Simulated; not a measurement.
# Single-point calculation of Zn₁₅Se₁₆ (charge −2) (part 1 of 2)

- system: Zn₁₅Se₁₆ (defect cell, 31 atoms in the cell, total charge −2)
- method: DFT, r2SCAN, plane waves, PAW, spin-polarised

The structure derives from a Materials Project entry.

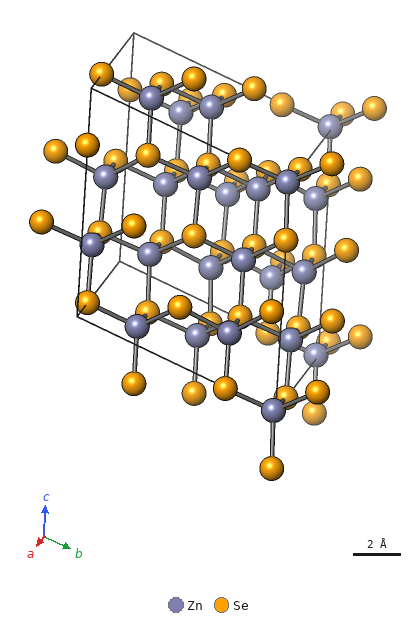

Figure 1. The structure (ball-and-stick view of the cell of the calculation, seen slightly off an axis; bonded neighbours outside the cell are drawn too). Near neighbours in the crystal (not all of them lie inside the picture): Zn has 4 Se at 2.40 to 2.49 Å; Se has 3 Zn at 2.40 Å; Se has 4 Zn at 2.46 to 2.49 Å.

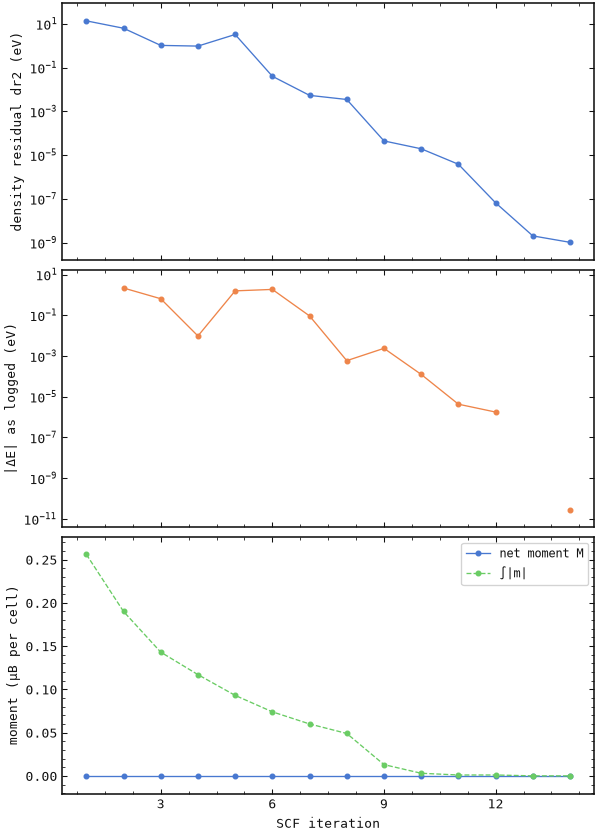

Figure 2. Convergence of the self-consistent field: density residual dr2, size of the energy change and magnetic moment against the SCF iteration. The residual comes down, with one marked jump up, by a factor of about 3, at step 5. The net moment stays at 0.0 μB per cell, and ∫|m| falls to zero.

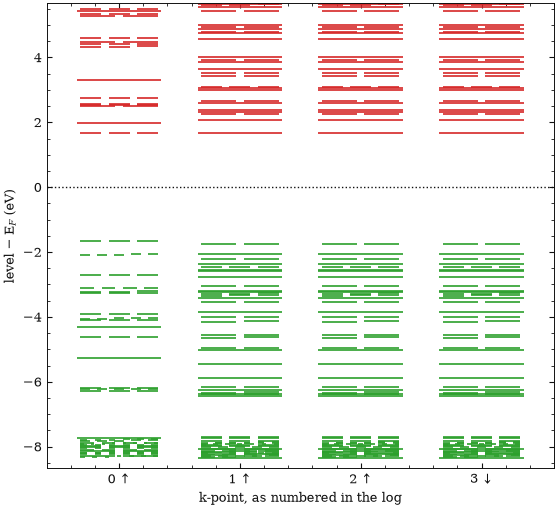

Figure 3. Kohn–Sham levels near the Fermi level (dotted) at the few k-points that the log prints; levels within 0.02 eV of each other stand side by side. Among these points the highest filled and lowest empty levels are 3.34 eV apart, which is the gap on the mesh.

The input and output of the run follow.

**Input**
```yaml
crystal:
  lattice:
    - [5.66488508, -5.66488508, 5.66488508]
    - [5.66488508, 5.66488508, -5.66488508]
    - [-5.66488508, 5.66488508, 5.66488508]
  atoms:
    - { symbol: Zn, position: [0.4883802142, 0.4959093291, -0.0004689819] }
    - { symbol: Zn, position: [0.7490615851, 0.2490499254, -0.0004929799] }
    - { symbol: Zn, position: [-0.0041767705, 0.7490601594, 0.2387443447] }
    - { symbol: Zn, position: [-0.0040572297, -0.0116084024, -0.0004364491] }
    - { symbol: Zn, position: [0.2490070803, 0.4958424931, 0.238755764] }
    - { symbol: Zn, position: [0.5022769876, 0.2415187647, 0.2527119475] }
    - { symbol: Zn, position: [0.7490353196, 0.7490312106, 0.4995345668] }
    - { symbol: Zn, position: [0.7414888756, 0.0022798478, 0.2527092009] }
    - { symbol: Zn, position: [0.0099096686, 0.5098804739, 0.5071059646] }
    - { symbol: Zn, position: [0.2490470921, 0.2490349438, 0.4995374079] }
    - { symbol: Zn, position: [0.4883844168, 0.749074698, 0.7463420473] }
    - { symbol: Zn, position: [0.5022650092, 0.0022997936, 0.4920146747] }
    - { symbol: Zn, position: [0.7566299972, 0.5097965705, 0.7602221679] }
    - { symbol: Zn, position: [0.009841222, 0.2566234216, 0.7602257348] }
    - { symbol: Zn, position: [0.2490670915, -0.011637334, 0.7463690257] }
    - { symbol: Se, position: [0.4879392689, -0.0120432652, 0.2384329413], spin: 0.5 }
    - { symbol: Se, position: [0.747564657, 0.7491014565, 0.2487214562] }
    - { symbol: Se, position: [-9.67057e-05, 0.499923596, 0.2488613809] }
    - { symbol: Se, position: [0.2490449257, -0.0017850525, 0.4980251999] }
    - { symbol: Se, position: [0.2490985046, 0.2475856655, 0.2487267976] }
    - { symbol: Se, position: [0.498220156, 0.749062067, 0.4980131139] }
    - { symbol: Se, position: [0.7506064389, 0.4997195114, 0.5010079877] }
    - { symbol: Se, position: [-9.71124e-05, -0.0015697055, 0.7503570345] }
    - { symbol: Se, position: [-0.0002676673, 0.2505943587, 0.5010131496] }
    - { symbol: Se, position: [0.2491462881, 0.7491243764, 0.7606737943], spin: 0.5 }
    - { symbol: Se, position: [0.4984440149, 0.4999002228, 0.7503543808] }
    - { symbol: Se, position: [0.7476149944, -0.0017390349, -0.0004432147] }
    - { symbol: Se, position: [0.7505960977, 0.2505776839, 0.7501875055] }
    - { symbol: Se, position: [0.0101530075, 0.7490813335, -0.0004902184], spin: 0.5 }
    - { symbol: Se, position: [0.2490975037, 0.510147254, -0.0004696774], spin: 0.5 }
    - { symbol: Se, position: [0.4982627831, 0.2475978399, -0.0004545806] }
  host:
    lattice:
      - [0.0, 2.83244254, 2.83244254]
      - [2.83244254, 0.0, 2.83244254]
      - [2.83244254, 2.83244254, 0.0]
    atoms:
      - { symbol: Zn, position: [0.0, 0.0, 0.0] }
      - { symbol: Se, position: [0.25, 0.25, 0.25] }
total_charge: -2
basis:
  xc_grid: 3
kpoints:
  mp_grid: { grid: [2, 2, 2], shift: [0.5, 0.5, 0.5] }
hamiltonian:
  xc: r2scan
scf:
  occupations: { method: methfessel_paxton, width: 0.025 }
  algorithm: direct_min
output:
  forces: true
  eigenvalues: true
magnetization:
  spin_polarized: true
accuracy: high
```

Run as:
```bash
dft run input.yaml --threads 8 --pin off --max-ram 20480MiB --backend cpu --events-out ev --progress --plain --runs-dir out
```

**Log**
```
Engine: dft, x86_64-unknown-linux-gnu
Pseudopotentials: kind: paw
Pseudopotential: Zn, paw, valence charge 12, recommended cutoff 500 eV (meta_gga), Zn.paw
Pseudopotential: Se, paw, valence charge 16, recommended cutoff 500 eV (meta_gga), Se.paw
Functional definition: r2SCAN
  parameter k0 = 0.174
  parameter k1 = 0.065
  parameter a1 = 4.9479
  exchange = r2scan_x(k0 = k0, k1 = k1, a1 = a1)
  correlation = r2scan_c
Crystal: 31 atoms, lattice volume = 727.166 Å³
Basis set: ecut = 500 eV, 18533 PW (Γ), exchange–correlation on 243×243×243 points (27 copies of the dense FFT grid, shifted against one another)
Bands: 264, of which v1, the nominal top of the filled ones, is band 219 counted from 1 (218 counted from 0)
Symmetry: 1 space group operations
Space group: P1 (ITA 1), of the structure as read, at distance tolerance 9.0e-5 Å
Magnetic group: BNS 1.1 (UNI 1), of the structure as read, at distance tolerance 9.0e-5 Å
k-points: 4 of 8 (time reversal used)
Non-local potential: Zn, projectors of the file, l = 0: 2, l = 1: 2, l = 2: 3, l = 3: 1
Non-local potential: Se, projectors of the file, l = 0: 2, l = 1: 2, l = 2: 3, l = 3: 1
PAW form: soft (Blöchl's): semilocal exchange-correlation on the pseudo side does not see the compensation charge
PAW frozen core: Zn, regenerated for the run's functional (the file was generated under x = pbe(κ = 0.804, μ = 0.2195149727645171), c = pbe(β = 0.06672455060314922))
PAW frozen core: Se, regenerated for the run's functional (the file was generated under x = pbe(κ = 0.804, μ = 0.2195149727645171), c = pbe(β = 0.06672455060314922))
PAW one-centre angular grid: Zn, 590 points (default); XC on 261 of its mesh's 2673 points in the sphere
PAW one-centre angular grid: Se, 590 points (default); XC on 160 Gauss nodes
Initial density: superposition of atomic densities (chi_scale 0.1, normalization cell, long waves kept (reshape's long-wave potential 0.16 eV rms))
Starting moments: Σ|m| = 2 μB on 4 of 31 sites
Initial wavefunctions: pseudopotential atomic-orbital guess
Functional: x = r2scan, c = r2scan; τ floored in thin density (d = 2e-4 eV/Å³)
iter 1 solved again at ethr=2.89e-3 eV; its pass at ethr=1.00e-1 eV (dr2=1.26e1 eV) is discarded
SCF iter   1: F=—  HF=-137549.589350 eV  |F-HF|=—  |Δ(HF+E_count)|=         —  Δρ=3.36e-2 (↑3.36e-2 ↓2.78e-2)  dr2=1.38e1  dr2_τ=1.50e-2  dr2_m=1.40e0  M=0.000 μB ∫|m|=0.256 μB  β_m=0.30  ethr=2.89e-3  ⟨swp⟩=11.6  Hψ=13391  notcnv=0
preconditioner: auto → Resta (q_TF=auto, 2.507 Å⁻¹)  ε∞=4.5  [insulator: Δε(μ)=3.032 eV  Ē_g=12.348 eV  σ=0.025 eV  W_gap=1.00  n_scr=200 (ndim 8)  ℏωp=23.0 eV  f_vac=0.060  D(μ)=0.00/eV (n_scr^D=0)  ε∞_Penn≈4.5]
spin=Collinear: Resta preconditioning applied to the charge; magnetization (m = ρ↑ − ρ↓) channel mixes plain (no charge-response kernel on spin).
SCF iter   2: F=—  HF=-137547.407437 eV  |F-HF|=—  |Δ(HF+E_count)|=    2.18e0  Δρ=2.31e-2 (↑2.31e-2 ↓1.87e-2)  dr2=6.33e0  dr2_τ=7.91e-3  dr2_m=6.87e-1  M=0.000 μB ∫|m|=0.190 μB  β_m=0.30  ethr=2.89e-3  ⟨swp⟩=3.0  Hψ=4272  notcnv=0  κ⁻¹=1.0e0(r=1)
SCF iter   3: F=—  HF=-137546.758518 eV  |F-HF|=—  |Δ(HF+E_count)|=   6.49e-1  Δρ=1.14e-2 (↑1.14e-2 ↓9.79e-3)  dr2=1.04e0  dr2_τ=4.14e-3  dr2_m=3.41e-1  M=0.000 μB ∫|m|=0.143 μB  β_m=0.30  ethr=1.44e-3  ⟨swp⟩=5.4  Hψ=6335  notcnv=0  κ⁻¹=9.5e-4(r=2)
SCF iter   4: F=—  HF=-137546.748881 eV  |F-HF|=—  |Δ(HF+E_count)|=   9.64e-3  Δρ=9.69e-3 (↑9.69e-3 ↓8.35e-3)  dr2=9.67e-1  dr2_τ=7.29e-4  dr2_m=1.67e-1  M=0.000 μB ∫|m|=0.117 μB  β_m=0.30  ethr=2.37e-4  ⟨swp⟩=3.8  Hψ=4240  notcnv=0  κ⁻¹=5.2e-5(r=3)
SCF iter   5: F=—  HF=-137548.330205 eV  |F-HF|=—  |Δ(HF+E_count)|=    1.58e0  Δρ=1.41e-2 (↑1.41e-2 ↓1.34e-2)  dr2=3.28e0  dr2_τ=7.87e-3  dr2_m=8.26e-2  M=0.000 μB ∫|m|=0.093 μB  β_m=0.30  ethr=2.21e-4  ⟨swp⟩=5.5  Hψ=7644  notcnv=0  κ⁻¹=1.9e-5(r=4)
iter 6 solved again at ethr=9.20e-6 eV; its pass at ethr=2.21e-4 eV (dr2=4.03e-2 eV) is discarded
SCF iter   6: F=—  HF=-137546.469197 eV  |F-HF|=—  |Δ(HF+E_count)|=    1.86e0  Δρ=2.85e-3 (↑2.66e-3 ↓2.85e-3)  dr2=4.03e-2  dr2_τ=2.50e-3  dr2_m=4.07e-2  M=0.000 μB ∫|m|=0.074 μB  β_m=0.30  ethr=9.20e-6  ⟨swp⟩=3.4  Hψ=11231  notcnv=0  κ⁻¹=1.3e-5(r=5)
SCF iter   7: F=—  HF=-137546.376363 eV  |F-HF|=—  |Δ(HF+E_count)|=   9.28e-2  Δρ=1.80e-3 (↑1.80e-3 ↓1.80e-3)  dr2=5.40e-3  dr2_τ=1.37e-4  dr2_m=2.01e-2  M=0.000 μB ∫|m|=0.060 μB  β_m=0.30  ethr=9.20e-6  ⟨swp⟩=4.4  Hψ=6610  notcnv=0  defer=1
Mixer restart at iter 7: flushing history
spin-set hold released at iteration 7 (site moments contracting): the magnetisation degrees of freedom join the quasi-Newton model from the next iteration; the mixer history was flushed
SCF iter   8: F=—  HF=-137546.376954 eV  |F-HF|=—  |Δ(HF+E_count)|=   5.91e-4  Δρ=1.28e-3 (↑1.27e-3 ↓1.28e-3)  dr2=3.50e-3  dr2_τ=1.21e-5  dr2_m=9.90e-3  M=0.000 μB ∫|m|=0.049 μB  ethr=1.23e-6  ⟨swp⟩=2.1  Hψ=3887  notcnv=0  defer=1
Mixer restart at iter 8: flushing history
SCF iter   9: F=—  HF=-137546.379330 eV  |F-HF|=—  |Δ(HF+E_count)|=   2.38e-3  Δρ=6.92e-5 (↑6.86e-5 ↓6.92e-5)  dr2=4.46e-5  dr2_τ=1.36e-6  dr2_m=1.20e-5  M=0.000 μB ∫|m|=0.013 μB  ethr=7.99e-7  ⟨swp⟩=3.0  Hψ=5128  notcnv=0
SCF iter  10: F=—  HF=-137546.379205 eV  |F-HF|=—  |Δ(HF+E_count)|=   1.25e-4  Δρ=3.28e-5 (↑3.10e-5 ↓3.28e-5)  dr2=1.95e-5  dr2_τ=1.90e-7  dr2_m=6.61e-7  M=0.000 μB ∫|m|=0.003 μB  ethr=1.02e-8  ⟨swp⟩=4.1  Hψ=6777  notcnv=0  defer=1
SCF iter  11: F=—  HF=-137546.379201 eV  |F-HF|=—  |Δ(HF+E_count)|=   4.31e-6  Δρ=1.48e-5 (↑1.48e-5 ↓1.03e-5)  dr2=3.83e-6  dr2_τ=1.20e-8  dr2_m=7.72e-8  M=0.000 μB ∫|m|=0.001 μB  ethr=4.46e-9  ⟨swp⟩=4.0  Hψ=5360  notcnv=0
SCF iter  12: F=—  HF=-137546.379199 eV  |F-HF|=—  |Δ(HF+E_count)|=   1.77e-6  Δρ=2.04e-6 (↑1.02e-6 ↓2.04e-6)  dr2=6.60e-8  dr2_τ=4.55e-10  dr2_m=6.41e-9  M=0.000 μB ∫|m|=0.001 μB  ethr=8.73e-10  ⟨swp⟩=2.6  Hψ=3956  notcnv=0  defer=1
Mixer restart at iter 12: flushing history
iteration 13: the input's own smearing fills from here on; a Gaussian of 0.025 eV has filled iterations ahead of it
SCF iter  13: F=—  HF=-137546.379199 eV  |F-HF|=—  |Δ(HF+E_count)|=         —  Δρ=4.18e-7 (↑4.18e-7 ↓3.52e-7)  dr2=2.03e-9  dr2_τ=5.97e-11  dr2_m=3.34e-10  M=0.000 μB ∫|m|=0.000 μB  β_m=0.30  ethr=1.51e-11  ⟨swp⟩=4.0  Hψ=6240  notcnv=0
SCF iter  14: F=-137546.379199 eV  HF=-137546.379199 eV  |F-HF|=8.73e-11  |Δ(HF+E_count)|=  2.91e-11  S|Δr|=    0.00e0  Δρ=3.01e-7 (↑3.01e-7 ↓2.64e-7)  dr2=1.03e-9  dr2_τ=2.17e-12  dr2_m=1.99e-10  M=0.000 μB ∫|m|=0.000 μB  ethr=4.45e-12 (applied; sched 1.00e-12)  ⟨swp⟩=2.0  Hψ=3864  notcnv=0
SCF 1 converged in 14 iterations: F = -137546.379199 eV  dr2 = 1.03e-9
  Residual-converged pass: ⟨swp⟩=2.0  Hψ=2971  notcnv=0  max |occ|·‖R‖ = 6.2e-6 eV (tolerance 6.7e-6 eV)  dr2=9.88e-10  dr2_τ=2.22e-12  dr2_m=2.12e-10  dr2_onsite=3.94e-10  max |Δocc| = 0.0e0
  greatest PAW one-centre occupation: 1.000 electrons in one spin orbital (limit 2), on the Se atom at site 29 (counted from 0), in its partial waves of l = 2
WARN: the starting moments were not kept: the SCF closed with an absolute magnetisation of 7.8e-5 μB, where they sum to 2 μB in size (4 sites). That is at most 0.1 of that sum. Measured as dr2_m measures the in/out step, that magnetisation stands 8.2e-11 eV from none, at or under the dr2_threshold of 1.0e-7 eV: it is no larger than a step whose dr2_m would equal this threshold. The system may hold no moment; this SCF shows only that its start led to no more than that. To try another start: raise the starting moments (crystal.atoms[].spin, magnetization.per_species, magnetization.initial_magnetization, or on a non-collinear deck that types none of these the spinor_matrix: blocks that start its atoms; where the total moment is fixed, keep their sum and leave initial_magnetization as it is; typed ones take the place of any that the run laid by itself, positive ones on a crystal's lanthanoids without a Hubbard term where scf.initial_density.shell_occupations: [] is typed) or, if the notice of its spin-set hold's release reads "site moments contracting" or "site moments show no strong build", lengthen the hold (scf.mixing.spin_hold: { on: { confirm: 4 } }). Each may lead to a state that holds a moment. A second SCF, from the converged charge density, with the starting moments and any scf.initial_density.shell_occupations laid on it anew, would have followed, and was not run: the deck does not ask for one (magnetization.retry_lost_moments is false, the default). To let it run, set magnetization.retry_lost_moments: true and run the deck again, where that key's refused combinations let it; where memory then withholds it, that run's warning says so.
this state was not tested for a lower state beside it, because cold or Methfessel-Paxton smearing, or corrected tetrahedra, fill the levels in a way that the test cannot read (fill_not_monotonic; see scf.lower_state_search)
SCF converged after 14 iterations
Magnetization: 0.0000 μB (219.0000 up, 219.0000 down)
Absolute magnetization: 0.0001 μB (∫|ρ↑−ρ↓|, with the PAW one-centre terms)
Spin contamination: 0.0000 ħ² per cell (⟨S²⟩ above its minimum at these occupations)
Per-site moments (μB) at R_I (Å): [(-3.549533834435945e-7, 0.9891730282933422), (-8.534844402607865e-8, 1.0131732731915142), (-3.603498336476419e-7, 0.9891486576207054), (-3.5867075192649495e-7, 0.9891753615952548), (-3.595565013986222e-7, 0.9891588758198122), (-3.562164728745869e-7, 0.989166225991106), (-7.853180019019151e-8, 1.0131542249740717), (-3.5395696787196916e-7, 0.9891375620303405), (-3.5523019418913764e-7, 0.9891419492596708), (-8.893432266660209e-8, 1.013141136248371), (-3.5470517559032664e-7, 0.9892015399132725), (-3.5407702959719087e-7, 0.9891811761497312), (-3.5905563662138336e-7, 0.9891862304058887), (-3.5633836141268907e-7, 0.9891732278116587), (-3.5438091958725114e-7, 0.9891968553202148), (3.2143420534325978e-6, 0.9891375620303405), (-4.661518828186788e-7, 1.0132669198563236), (-4.68987325910272e-7, 1.0133084326580653), (-4.5000505456455656e-7, 1.013141136248371), (-4.3350800402627955e-7, 1.013259569721049), (-4.3003704499289083e-7, 1.0131542249740717), (-4.64933716576594e-7, 1.0131873317831268), (-4.621474316337255e-7, 1.0133333663232953), (-4.6671520361985993e-7, 1.0131869417169987), (3.2152309745354926e-6, 0.9891419492596708), (-4.29620718261089e-7, 1.013319915212752), (-4.354560492699099e-7, 1.0131732731915142), (-4.523833475124373e-7, 1.013243027525174), (3.2749129507215115e-6, 0.9891486576207054), (3.230465715476437e-6, 0.9891588758198122), (-4.630613845097342e-7, 1.0131903494964654)]
Free energy (F): -137546.379199 eV
Harris-Foulkes:  -137546.379199 eV  (|F-HF|=8.73e-11)
Internal energy: -137546.379199 eV  (E = F + TS)
E sigma→0 (E₀):  -137546.379199 eV
Fermi energy:    7.737639 eV
Step filling:    the computed levels leave a gap of 3.3431 eV = 133.7 smearing widths at the electron count; against every level under it full and every level over it empty, smearing changes F+E_penalty+E_count by +0.00e0 meV and its σ→0 estimate by +0.00e0 meV
```

Run time: the run behind this (31 atoms in its input) took 4.5 min of wall time on 8 threads of Intel Xeon Platinum 8488C (Sapphire Rapids), with a peak memory of 11 GiB. The machine was shared with other jobs. The program was a development build.
